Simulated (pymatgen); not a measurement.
# Replacing As by P in As₂O₃: what the powder lines tell

As₂O₃ in the monoclinic space group P2₁, with a = 8.827 Å, b = 4.612 Å, c = 8.923 Å and β = 105.6° (computed by DFT). Kinematic patterns for Ag Kα radiation (0.5609 Å), with 5 %, 20 % and 50 % of the As atoms replaced at random by P. Each pattern is scaled to its strongest line.

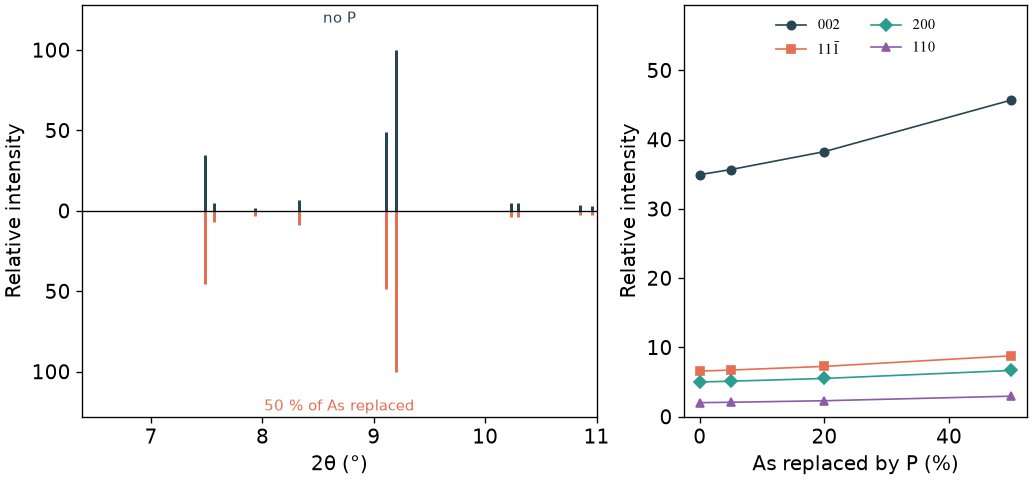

(002) at 7.48° changes most, from 35 % of the strongest line to 46 %. P has 15 electrons, As 33, so the site scatters X-rays less strongly, and lines in which it adds to or cancels the other atoms grow or fade. The cell was kept fixed, so the lines stay where they are; in a real solid solution the lattice constants would change too and shift them. The run says nothing on whether this crystal structure is the stable one.

Wall times of the underlying runs (pymatgen, X-ray powder pattern, As2O3): 4 runs, 1.4 s each, on 1 thread of Arm Neoverse V1, shared host.
